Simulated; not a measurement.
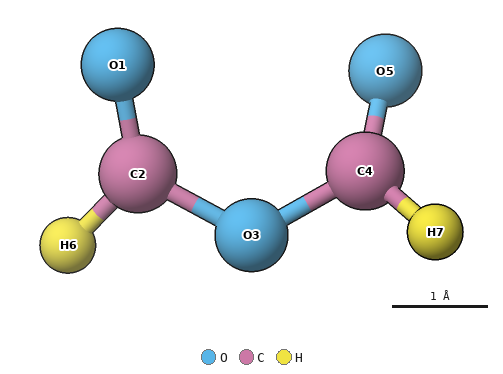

Figure 1. The structure as given in the input (ball-and-stick view, seen on its broad side; atoms are numbered from 1 in the order of the input).

**Single-point calculation, with input and output: C$_{2}$H$_{2}$O$_{3}$**

The run: single-point calculation of C$_{2}$H$_{2}$O$_{3}$. Method and program: RKS PBE0-D4/def2-TZVPP.

The geometry comes from this level: PBE0-D4/def2-TZVP.

Output:
```
Functional definition: PBE0
  name "PBE0"
  cite "Adamo & Barone, J. Chem. Phys. 110, 6158 (1999) doi:10.1063/1.478522"
  cite "Perdew, Burke & Ernzerhof, Phys. Rev. Lett. 77, 3865 (1996) doi:10.1103/PhysRevLett.77.3865"
  parent pbe
  parameter a = 0.25
  parameter kappa = 0.804
  parameter beta = 0.06672455060314922
  exchange = (1 - a)*pbe_x(kappa = kappa, mu = beta*pi^2/3) + a*exact_x
  correlation = pbe_c(beta = beta)
931 factors; their error is unknown
mean field evaluation 1: about -8235.8538 eV, gradient 6.1e1 eV
mean field evaluation 2: about -8222.7856 eV, gradient 1.1e2 eV
mean field evaluation 4: about -8241.6029 eV, gradient 6.8e0 eV
mean field evaluation 8: about -8241.6951 eV, gradient 4.4e-1 eV
mean field evaluation 16: about -8241.6953 eV, gradient 8.0e-6 eV
mean field -8241.69531851 eV, -302.8767165337 hartree, gradient 8.0e-6 eV, S^2 0.000000; 0 other end points of the search recorded, 0 dependent functions left out
reference -8241.69534197 eV, -302.8767173957 hartree; 19, 19 occupied and 164, 164 virtual orbitals, 931 factors
Total energy: -8241.78683225 eV, -302.8800796013 hartree
```

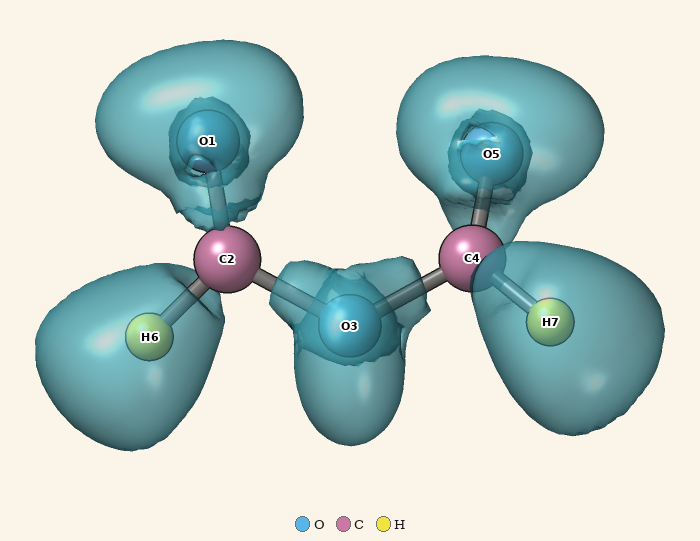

Figure 2. Isosurface of the ELF at 0.75 (cyan), seen at a tilt. Only the valence region is drawn (cores and ρ < 0.01 e/Å³ removed). Values along some short contacts: C–O (1.18 Å): the ELF peaks at about 0.85 between the atoms (a double or triple bond). C–H (1.10 Å): the ELF climbs to about 1 towards the hydrogen, as it does in any bond to H; a covalent bond by its length.

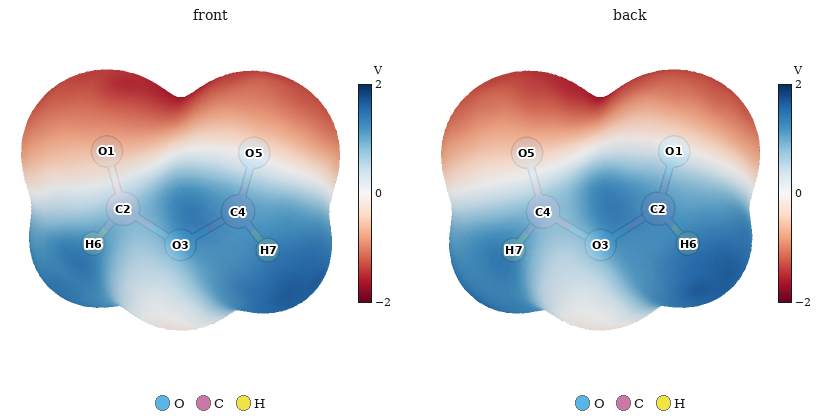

Figure 3. The molecular electrostatic potential painted on the density surface at 0.002 e/bohr³, seen at a tilt and from behind; the colour scale runs from red (negative) to blue (positive).

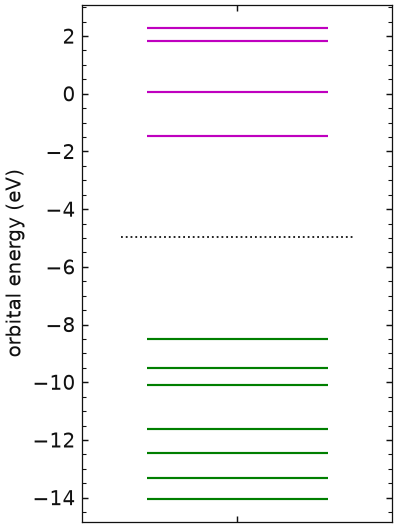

Figure 4. Orbital energies near the frontier; the dotted line parts filled from empty levels, and levels within 0.02 eV of each other stand side by side. Highest filled −8.49 eV, lowest empty −1.46 eV, 7.03 eV apart.

This output came from the following input.

The input:
```yaml
crystal:
  periodic: [false, false, false]
  atoms:
    - {symbol: O, position_ang: [0.032209, 0.442863, 1.731494]}
    - {symbol: C, position_ang: [0.208559, -0.516375, 1.064589]}
    - {symbol: O, position_ang: [0.326449, -0.542889, -0.303982]}
    - {symbol: C, position_ang: [-0.171037, 0.463296, -1.096392]}
    - {symbol: O, position_ang: [-1.022934, 1.227276, -0.802115]}
    - {symbol: H, position_ang: [0.356898, -1.541185, 1.432528]}
    - {symbol: H, position_ang: [0.331156, 0.399015, -2.071721]}
basis:
  gaussian: {orbitals: def2-TZVPP}
hamiltonian: {xc: pbe0, dispersion: d4}
output: {orbitals: {seedname: orbitals}}
```

Run as:
```bash
dft run in.yaml --threads 2 --pin off --events-out ev --progress --plain --max-ram 4352MiB
```

Summary:

```csv
quantity,value
outcome,converged
total energy,−8241.7868 eV
mean-field energy,−8241.6953 eV
dispersion energy,−0.0915 eV
SCF solution under orbital rotations,stable
HOMO,−8.49 eV
LUMO,−1.46 eV
hardware,"2 threads of Arm Neoverse V1, 23 GiB of memory available, shared host"
wall time,2.3 s (CPU time 4.4 s)
peak memory,0.35 GiB
```
